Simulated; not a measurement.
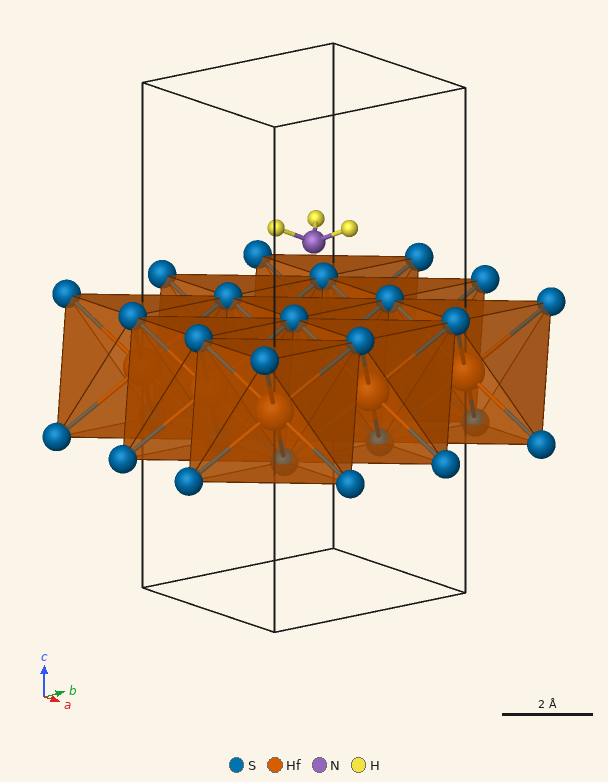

Figure 1. The input geometry (polyhedral view of the cell of the calculation, with the vacuum cut short, seen slightly off an axis; polyhedra are completed across the faces of the cell).

Geometry relaxation, with input and output: Hf4H3S8N (part 1 of 3)

System: Hf4H3S8N (slab, 16 atoms in the cell).
Method: DFT PBE+D3(BJ), scalar-relativistic, plane waves, PAW, no spin polarisation.

The structure derives from a Materials Project entry. It belongs to a series of runs on one base structure; here: NH3 at a hollow S-S-S site, atoms relaxed.

The input:
```yaml
crystal:
  lattice:
    - [7.2406140235, 0.0, 0.0]
    - [-3.6203070117, 6.2705556833, 0.0]
    - [0.0, 0.0, 22.392006573]
  atoms:
    - { symbol: S, position: [0.3333333333, 0.1666666667, 0.4019291425] }
    - { symbol: S, position: [0.3333333333, 0.6666666667, 0.4019291425] }
    - { symbol: S, position: [0.8333333333, 0.1666666667, 0.4019291425] }
    - { symbol: S, position: [0.8333333333, 0.6666666667, 0.4019291425] }
    - { symbol: Hf, position: [0.0, 0.0, 0.4669056477] }
    - { symbol: Hf, position: [0.0, 0.5, 0.4669056477] }
    - { symbol: Hf, position: [0.5, 0.0, 0.4669056477] }
    - { symbol: Hf, position: [0.5, 0.5, 0.4669056477] }
    - { symbol: S, position: [0.1666666667, 0.3333333333, 0.5318821165] }
    - { symbol: S, position: [0.1666666667, 0.8333333333, 0.5318821165] }
    - { symbol: S, position: [0.6666666667, 0.3333333333, 0.5318821165] }
    - { symbol: S, position: [0.6666666667, 0.8333333333, 0.5318821165] }
    - { symbol: "N", position: [0.3333333333, 0.6666666667, 0.5810067894] }
    - { symbol: H, position: [0.4839199347, 0.7492294068, 0.5980708575] }
    - { symbol: H, position: [0.2507705932, 0.7346905279, 0.5980708575] }
    - { symbol: H, position: [0.2653094721, 0.5160800653, 0.5980708575] }
basis:
  ecutwfc: 600.0
  fft_grid_basis: typed
kpoints:
  mp_grid: { grid: [6, 6, 1] }
hamiltonian:
  xc: pbe
  dispersion: d3bj
  pseudopotentials: { kind: paw }
scf:
  occupations: { method: gaussian, width: 0.05 }
output:
  forces: true
  eigenvalues: true
efield:
  axis: 3
  dipole_correction: true
  ramp_width: 0.04
relax:
  adjacent_minimum: "off"
  f_tol: 0.04
  max_steps: 40
```

Run on 4 threads of Arm Neoverse V2, 24 GiB of memory available, shared host.

Launch command:
```bash
dft run input.yaml --threads 4 --pin off --max-ram 8847MiB --backend cpu --events-out ev --progress --plain --runs-dir out
```

The program's output:
```
Engine: dft, aarch64-unknown-linux-gnu
Pseudopotentials: kind: paw
Pseudopotential: S, paw, valence charge 6, recommended cutoff 420 eV (normal), S.paw
Pseudopotential: Hf, paw, valence charge 26, recommended cutoff 420 eV (normal), Hf.paw
Pseudopotential: N, paw, valence charge 5, recommended cutoff 420 eV (normal), N.paw
Pseudopotential: H, paw, valence charge 1, recommended cutoff 420 eV (normal), H.paw
Functional definition: PBE
  parameter kappa = 0.804
  parameter beta = 0.06672455060314922
  exchange = pbe_x(kappa = kappa, mu = beta*pi^2/3)
  correlation = pbe_c(beta = beta)
Crystal: 16 atoms, lattice volume = 1016.657 Å³
Basis set: ecut = 600 eV, 33923 PW (Γ), exchange–correlation on 120×120×360 points (8 copies of the dense FFT grid, shifted against one another)
Bands: 96, of which v1, the nominal top of the filled ones, is band 80 counted from 1 (79 counted from 0)
Symmetry: 3 space group operations
Space group: P3 (ITA 143), of the structure as read, at distance tolerance 1.0e-4 Å
k-points: 8 of 36 (time reversal used)
Non-local potential: S, projectors of the file, l = 0: 2, l = 1: 2, l = 2: 2
Non-local potential: Hf, projectors of the file, l = 0: 3, l = 1: 2, l = 2: 2, l = 3: 3
Non-local potential: N, projectors of the file, l = 0: 2, l = 1: 2, l = 2: 1
Non-local potential: H, projectors of the file, l = 0: 2, l = 1: 1
PAW form: soft (Blöchl's): semilocal exchange-correlation on the pseudo side does not see the compensation charge
PAW one-centre angular grid: S, 110 points (default); XC on 64 Gauss nodes
PAW one-centre angular grid: Hf, 590 points (default); XC on 64 Gauss nodes
PAW one-centre angular grid: N, 110 points (default); XC on 64 Gauss nodes
PAW one-centre angular grid: H, 110 points (default); XC on 64 Gauss nodes
Initial density: superposition of atomic densities (neutral atoms: chi_scale 0, normalization atom), corrected by the library's trained network
Initial wavefunctions: pseudopotential atomic-orbital guess
Functional: x = pbe(κ = 0.804, μ = 0.2195149727645171), c = pbe(β = 0.06672455060314922)
SCF iter   1: F=—  HF=-70552.695090 eV  |F-HF|=—  |Δ(HF+E_count)|=         —  Δρ=2.66e-3  dr2=1.80e-1  ethr=1.77e-3  p=0.276 e·Å  D=4.91e-2 V/Å  ΔV_dip=-1.10 eV  dr2_dipole=8.88e-3  V_vac-E_F(+/−)=4.57/5.68 eV  ⟨swp⟩=7.8  Hψ=3234  notcnv=0  defer=16
efield: sawtooth ramp at fractional position 0.9800 (placed from the atoms, in the widest stretch of the axis that holds none; the zero of the levels goes with the place), width 0.0400; the density the first Hamiltonian is built on has a dipole p = 0.276 e·Å; the dipole correction subtracts the counter field D = 4.91e-2 V/Å, which shifts the + side's vacuum level by -1.10 eV against the − side's; the planar-averaged density in the ramp window peaks in size at 5.2e-6 e/Å³
preconditioner: auto → Resta (q_TF=auto, 2.005 Å⁻¹)  ε∞=2.3  [insulator: Δε(μ)=1.092 eV  Ē_g=11.599 eV  σ=0.050 eV  W_gap=1.00  n_scr=140 (ndim 8)  ℏωp=13.2 eV  f_vac=0.709  D(μ)=0.00/eV (n_scr^D=0)  ε∞_Penn≈2.3  vacuum switching on, ρ_ref=9.8e-3 e/Å³]
SCF iter   2: F=—  HF=-70552.667920 eV  |F-HF|=—  |Δ(HF+E_count)|=   2.72e-2  Δρ=1.69e-3  dr2=6.00e-2  ethr=1.13e-4  p=0.194 e·Å  D=3.45e-2 V/Å  ΔV_dip=-0.77 eV  dr2_dipole=4.40e-3  V_vac-E_F(+/−)=4.77/5.55 eV  ⟨swp⟩=3.0  Hψ=1520  notcnv=0  defer=78
SCF iter   3: F=—  HF=-70552.661240 eV  |F-HF|=—  |Δ(HF+E_count)|=   6.68e-3  Δρ=7.10e-4  dr2=1.08e-2  ethr=3.75e-5  p=0.226 e·Å  D=4.03e-2 V/Å  ΔV_dip=-0.90 eV  dr2_dipole=2.21e-3  V_vac-E_F(+/−)=4.76/5.66 eV  ⟨swp⟩=2.0  Hψ=1252  notcnv=0  defer=78
SCF iter   4: F=—  HF=-70552.661146 eV  |F-HF|=—  |Δ(HF+E_count)|=   9.40e-5  Δρ=4.06e-4  dr2=3.97e-3  ethr=6.72e-6  p=0.196 e·Å  D=3.48e-2 V/Å  ΔV_dip=-0.78 eV  dr2_dipole=3.74e-4  V_vac-E_F(+/−)=4.84/5.62 eV  ⟨swp⟩=2.0  Hψ=973  notcnv=0  defer=78
SCF iter   5: F=—  HF=-70552.661025 eV  |F-HF|=—  |Δ(HF+E_count)|=   1.21e-4  Δρ=1.49e-4  dr2=1.92e-4  ethr=2.48e-6  p=0.198 e·Å  D=3.52e-2 V/Å  ΔV_dip=-0.79 eV  dr2_dipole=6.22e-6  V_vac-E_F(+/−)=4.85/5.64 eV  ⟨swp⟩=2.0  Hψ=1094  notcnv=0  defer=78
SCF iter   6: F=—  HF=-70552.661141 eV  |F-HF|=—  |Δ(HF+E_count)|=   1.16e-4  Δρ=5.10e-5  dr2=2.37e-5  ethr=1.20e-7  p=0.198 e·Å  D=3.52e-2 V/Å  ΔV_dip=-0.79 eV  dr2_dipole=6.94e-7  V_vac-E_F(+/−)=4.86/5.64 eV  ⟨swp⟩=2.0  Hψ=1202  notcnv=0  defer=78
SCF iter   7: F=-70552.661152 eV  HF=-70552.661151 eV  |F-HF|=1.27e-6  |Δ(HF+E_count)|=   9.83e-6  Δρ=1.46e-5  dr2=1.60e-6  ethr=1.48e-8  p=0.198 e·Å  D=3.53e-2 V/Å  ΔV_dip=-0.79 eV  dr2_dipole=5.50e-9  V_vac-E_F(+/−)=4.86/5.65 eV  ⟨swp⟩=17.2  Hψ=3972  notcnv=0
SCF 1 converged in 7 iterations: F = -70552.661152 eV  dr2 = 1.60e-6
  greatest PAW one-centre occupation: 0.999 electrons in one spin orbital (limit 2), on the Hf atom at site 4 (counted from 0), in its partial waves of l = 0
relax step   1: F+E_penalty+E_count = -70552.66115214 eV  Δ(F+E_penalty+E_count) = +0.000e0 eV  max|allowed force component| = 4.432e0 eV/Å  Δτ_max = 0.0000 Å  (7 SCF iters, dr2 threshold 4.00e-5 eV, accepted)
Initial density: handed on by an earlier stage of this run
Initial wavefunctions: those handed on with the density
iter 1 solved again at ethr=3.44e-4 eV; its pass at ethr=3.10e-3 eV (dr2=5.51e-1 eV) is discarded
SCF iter   1: F=—  HF=-70554.650983 eV  |F-HF|=—  |Δ(HF+E_count)|=         —  Δρ=8.66e-3  dr2=5.52e-1  ethr=3.44e-4  p=0.198 e·Å  D=3.53e-2 V/Å  ΔV_dip=-0.79 eV  dr2_dipole=1.53e-3  V_vac-E_F(+/−)=4.88/5.67 eV  ⟨swp⟩=1.8  Hψ=3023  notcnv=0  defer=85
efield: sawtooth ramp at fractional position 0.9800 (handed on by an earlier solve), width 0.0400; the density the first Hamiltonian is built on has a dipole p = 0.198 e·Å; the dipole correction subtracts the counter field D = 3.53e-2 V/Å, which shifts the + side's vacuum level by -0.79 eV against the − side's; the planar-averaged density in the ramp window peaks in size at 2.2e-8 e/Å³
preconditioner: auto → Resta (q_TF=auto, 2.005 Å⁻¹)  ε∞=2.3  [insulator: Δε(μ)=1.147 eV  Ē_g=11.616 eV  σ=0.050 eV  W_gap=1.00  n_scr=140 (ndim 8)  ℏωp=13.2 eV  f_vac=0.705  D(μ)=0.00/eV (n_scr^D=0)  ε∞_Penn≈2.3  vacuum switching on, ρ_ref=9.8e-3 e/Å³]
SCF iter   2: F=—  HF=-70554.546867 eV  |F-HF|=—  |Δ(HF+E_count)|=   1.04e-1  Δρ=4.22e-3  dr2=8.78e-2  ethr=3.44e-4  p=0.160 e·Å  D=2.85e-2 V/Å  ΔV_dip=-0.64 eV  dr2_dipole=6.59e-4  V_vac-E_F(+/−)=4.98/5.61 eV  ⟨swp⟩=3.0  Hψ=1256  notcnv=0  defer=85
SCF iter   3: F=—  HF=-70554.541740 eV  |F-HF|=—  |Δ(HF+E_count)|=   5.13e-3  Δρ=1.70e-3  dr2=2.74e-2  ethr=5.49e-5  p=0.131 e·Å  D=2.34e-2 V/Å  ΔV_dip=-0.52 eV  dr2_dipole=6.93e-4  V_vac-E_F(+/−)=5.01/5.53 eV  ⟨swp⟩=2.0  Hψ=1442  notcnv=0  defer=86
SCF iter   4: F=—  HF=-70554.539405 eV  |F-HF|=—  |Δ(HF+E_count)|=   2.33e-3  Δρ=4.69e-4  dr2=4.53e-3  ethr=1.71e-5  p=0.151 e·Å  D=2.68e-2 V/Å  ΔV_dip=-0.60 eV  dr2_dipole=5.98e-4  V_vac-E_F(+/−)=4.98/5.58 eV  ⟨swp⟩=2.0  Hψ=1236  notcnv=0  defer=86
SCF iter   5: F=—  HF=-70554.539114 eV  |F-HF|=—  |Δ(HF+E_count)|=   2.92e-4  Δρ=2.27e-4  dr2=1.32e-3  ethr=2.83e-6  p=0.138 e·Å  D=2.45e-2 V/Å  ΔV_dip=-0.55 eV  dr2_dipole=3.10e-4  V_vac-E_F(+/−)=4.98/5.53 eV  ⟨swp⟩=2.0  Hψ=1004  notcnv=0  defer=86
SCF iter   6: F=-70554.539011 eV  HF=-70554.539018 eV  |F-HF|=6.29e-6  |Δ(HF+E_count)|=   9.60e-5  Δρ=9.12e-5  dr2=5.82e-5  ethr=6.25e-8  p=0.146 e·Å  D=2.60e-2 V/Å  ΔV_dip=-0.58 eV  dr2_dipole=1.09e-6  V_vac-E_F(+/−)=4.96/5.54 eV  ⟨swp⟩=14.6  Hψ=4398  notcnv=0
SCF 2 converged in 6 iterations: F = -70554.539011 eV  dr2 = 5.82e-5
[... from here on the iterations of each SCF are left out, up to the last one ...]
relax step   2: F+E_penalty+E_count = -70554.53901132 eV  Δ(F+E_penalty+E_count) = -1.878e0 eV  max|allowed force component| = 1.841e0 eV/Å  Δτ_max = 0.1923 Å  (6 SCF iters, dr2 threshold 1.00e-4 eV, accepted)
efield: sawtooth ramp at fractional position 0.9800 (handed on by an earlier solve), width 0.0400; the density the first Hamiltonian is built on has a dipole p = 0.146 e·Å; the dipole correction subtracts the counter field D = 2.60e-2 V/Å, which shifts the + side's vacuum level by -0.58 eV against the − side's; the planar-averaged density in the ramp window peaks in size at 7.2e-8 e/Å³
preconditioner: auto → Resta (q_TF=auto, 2.005 Å⁻¹)  ε∞=2.3  [insulator: Δε(μ)=1.090 eV  Ē_g=11.603 eV  σ=0.050 eV  W_gap=1.00  n_scr=140 (ndim 8)  ℏωp=13.2 eV  f_vac=0.701  D(μ)=0.00/eV (n_scr^D=0)  ε∞_Penn≈2.3  vacuum switching on, ρ_ref=9.8e-3 e/Å³]
SCF 3 converged in 6 iterations: F = -70555.307797 eV  dr2 = 4.10e-5
relax step   3: F+E_penalty+E_count = -70555.30779732 eV  Δ(F+E_penalty+E_count) = -7.688e-1 eV  max|allowed force component| = 1.002e0 eV/Å  Δτ_max = 0.1947 Å  (6 SCF iters, dr2 threshold 1.00e-4 eV, accepted)
efield: sawtooth ramp at fractional position 0.9800 (handed on by an earlier solve), width 0.0400; the density the first Hamiltonian is built on has a dipole p = 0.159 e·Å; the dipole correction subtracts the counter field D = 2.84e-2 V/Å, which shifts the + side's vacuum level by -0.63 eV against the − side's; the planar-averaged density in the ramp window peaks in size at 8.6e-8 e/Å³
preconditioner: auto → Resta (q_TF=auto, 2.005 Å⁻¹)  ε∞=2.3  [insulator: Δε(μ)=1.092 eV  Ē_g=11.599 eV  σ=0.050 eV  W_gap=1.00  n_scr=140 (ndim 8)  ℏωp=13.2 eV  f_vac=0.697  D(μ)=0.00/eV (n_scr^D=0)  ε∞_Penn≈2.3  vacuum switching on, ρ_ref=9.8e-3 e/Å³]
SCF 4 converged in 6 iterations: F = -70555.812444 eV  dr2 = 4.66e-5
relax step   4: F+E_penalty+E_count = -70555.81244355 eV  Δ(F+E_penalty+E_count) = -5.046e-1 eV  max|allowed force component| = 4.407e-1 eV/Å  Δτ_max = 0.1968 Å  (6 SCF iters, dr2 threshold 1.00e-4 eV, accepted)
efield: sawtooth ramp at fractional position 0.9800 (handed on by an earlier solve), width 0.0400; the density the first Hamiltonian is built on has a dipole p = 0.180 e·Å; the dipole correction subtracts the counter field D = 3.21e-2 V/Å, which shifts the + side's vacuum level by -0.72 eV against the − side's; the planar-averaged density in the ramp window peaks in size at 1.5e-7 e/Å³
preconditioner: auto → Resta (q_TF=auto, 2.005 Å⁻¹)  ε∞=2.3  [insulator: Δε(μ)=1.152 eV  Ē_g=11.589 eV  σ=0.050 eV  W_gap=1.00  n_scr=140 (ndim 8)  ℏωp=13.2 eV  f_vac=0.695  D(μ)=0.00/eV (n_scr^D=0)  ε∞_Penn≈2.3  vacuum switching on, ρ_ref=9.7e-3 e/Å³]
SCF 5 converged in 6 iterations: F = -70556.111385 eV  dr2 = 2.81e-5
relax step   5: F+E_penalty+E_count = -70556.11138537 eV  Δ(F+E_penalty+E_count) = -2.989e-1 eV  max|allowed force component| = 2.278e-1 eV/Å  Δτ_max = 0.2000 Å  (6 SCF iters, dr2 threshold 3.76e-5 eV, accepted)
efield: sawtooth ramp at fractional position 0.9800 (handed on by an earlier solve), width 0.0400; the density the first Hamiltonian is built on has a dipole p = 0.227 e·Å; the dipole correction subtracts the counter field D = 4.03e-2 V/Å, which shifts the + side's vacuum level by -0.90 eV against the − side's; the planar-averaged density in the ramp window peaks in size at 1.3e-7 e/Å³
preconditioner: auto → Resta (q_TF=auto, 2.005 Å⁻¹)  ε∞=2.3  [insulator: Δε(μ)=1.235 eV  Ē_g=11.592 eV  σ=0.050 eV  W_gap=1.00  n_scr=140 (ndim 8)  ℏωp=13.2 eV  f_vac=0.693  D(μ)=0.00/eV (n_scr^D=0)  ε∞_Penn≈2.3  vacuum switching on, ρ_ref=9.7e-3 e/Å³]
SCF 6 converged in 7 iterations: F = -70556.264074 eV  dr2 = 6.07e-6
```

Cost: the PBE+D3(BJ) relaxation behind this (16 atoms in its input) needed 6.6 min of wall time on 4 threads of Arm Neoverse V2. The machine was shared, so the time is rough. The program was a development build.
